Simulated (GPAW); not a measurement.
# Momentum dependence of losses in MgO

Periclase (MgO), space group Fm3̄m (No. 225), with a = 4.217 Å. GPAW computed the loss function with PBE in the random-phase approximation, with local fields, on 14 × 14 × 14 k-points and with Lorentzian lines of 0.40 eV full width. Each curve belongs to one momentum that the fast electron hands over, and is widened by a Gaussian of 0.8 eV, much as a spectrometer would do.

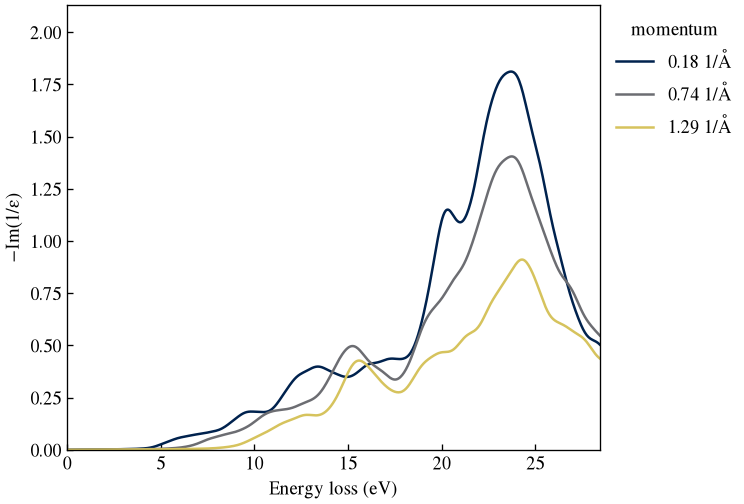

```
momentum (1/Å)  highest point (eV)  its height
          0.18                23.7        1.81
          0.74                23.8        1.41
          1.29                24.3        0.91
```

The highest point moves up with momentum, from 23.7 to 24.3 eV. Its height falls with each step. The momentum points along a body diagonal of the cube.

Small ripples in the curves can come from the mesh. PBE's too small a gap and the missing excitons shift and reshape the losses near the onset.

Measured cost of this study's runs, whether or not they are used above (GPAW, PBE, MgO, 2 atoms, cutoff 500 eV), all on 1 thread of Arm Neoverse V2, shared host:

| run | k-mesh | local-field cutoff | wall time |
| --- | --- | --- | --- |
| SCF | 9×9×9 | – | 4 s |
| states at fixed density | 14×14×14 | – | 15 s |
| loss spectrum | 14×14×14 | 60 eV | 12 s |

Each time is that of one step. Some steps read the files of earlier runs, which need not all be listed here.
